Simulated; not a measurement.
# Charge states of V_O in CaO

An O vacancy (V_O) in CaO (Fm3̄m), in a supercell of 54 atoms. The energies are r²SCAN results of an electronic-structure code. Zero on the horizontal axis is the valence edge.

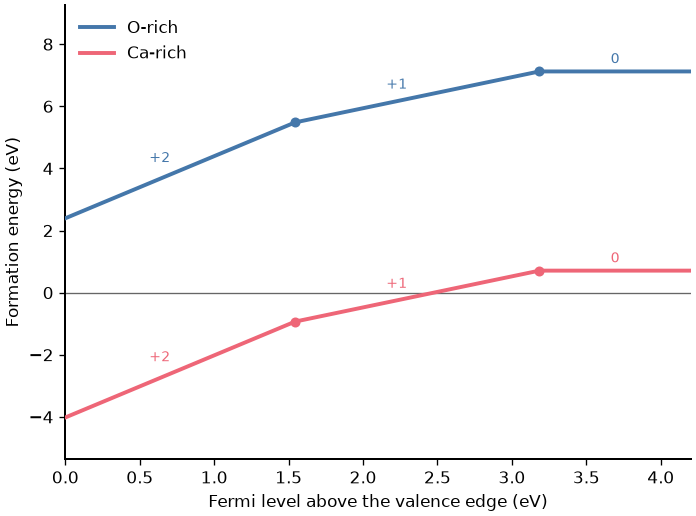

As the Fermi level rises through the gap, the lowest state goes +2 → +1 → 0. The transition levels are ε(+2/+1) = 1.54 eV and ε(+1/0) = 3.18 eV, counted from the valence edge. Going from O-rich to Ca-rich conditions lowers all formation energies by 6.41 eV and leaves the transition levels where they are. Under Ca-rich conditions the energy falls below zero for some positions of the Fermi level, where the crystal would take up the defect by itself. Each limit is set by that element alone; where another compound of these elements is stable, the true range is narrower. Charge states from +2 to −1 were run. In charge state −1 carriers would sit in a band of the host, so it is left out. Charged states carry corrections for the periodic images and the potential's zero, of up to 0.42 eV. The gap is 4.20 eV in r²SCAN, as a rule still less than the measured one.

Values given without a source come from calculations.

Wall times in the study that this comes from, which may hold more runs than are used here, all on 4 threads of Arm Neoverse V2, shared host:

| run | level | formula | atoms | charge | k-mesh | cutoff | runs | wall time |
| --- | --- | --- | --- | --- | --- | --- | --- | --- |
| relaxation of atoms | r2SCAN, spin-polarised | Ca27O26 | 53 | -1 | 1×1×1 | 500 eV | 1 | 3.1 min |
| relaxation of atoms | r2SCAN | Ca27O26 | 53 | 0 | 1×1×1 | 500 eV | 1 | 67 s |
| relaxation of atoms | r2SCAN, spin-polarised | Ca27O26 | 53 | +1 | 1×1×1 | 500 eV | 1 | 2.2 min |
| relaxation of atoms | r2SCAN | Ca27O26 | 53 | +2 | 1×1×1 | 500 eV | 1 | 71 s |
| SCF | r2SCAN | CaO | 54 | 0 | 1×1×1 | 500 eV | 1 | 12 s |
| SCF and bands | r2SCAN | CaO | 2 | 0 | 10×10×10 | 500 eV | 2 | 1.1 s each |
| SCF and fields at the nuclei, from a saved state | r2SCAN, spin-polarised | Ca27O26 | 53 | -1 | 2×2×2 | 500 eV | 1 | 3.5 min |
| SCF, from a saved state | r2SCAN | Ca27O26 | 53 | 0 | 2×2×2 | 500 eV | 4 | 81 to 97 s each |
| SCF and fields at the nuclei, from a saved state | r2SCAN, spin-polarised | Ca27O26 | 53 | +1 | 2×2×2 | 500 eV | 1 | 3.5 min |
| SCF, from a saved state | r2SCAN | Ca27O26 | 53 | +2 | 2×2×2 | 500 eV | 1 | 79 s |
| SCF | r2SCAN | CaO | 54 | 0 | 2×2×2 | 500 eV | 1 | 22 s |
| place-levels (post-processing) | r2SCAN | Ca27O26 | 53 | 0 | – | – | 1 | 0.41 s |

Each time is that of one step. Some steps read the files of earlier runs, which need not all be listed here.
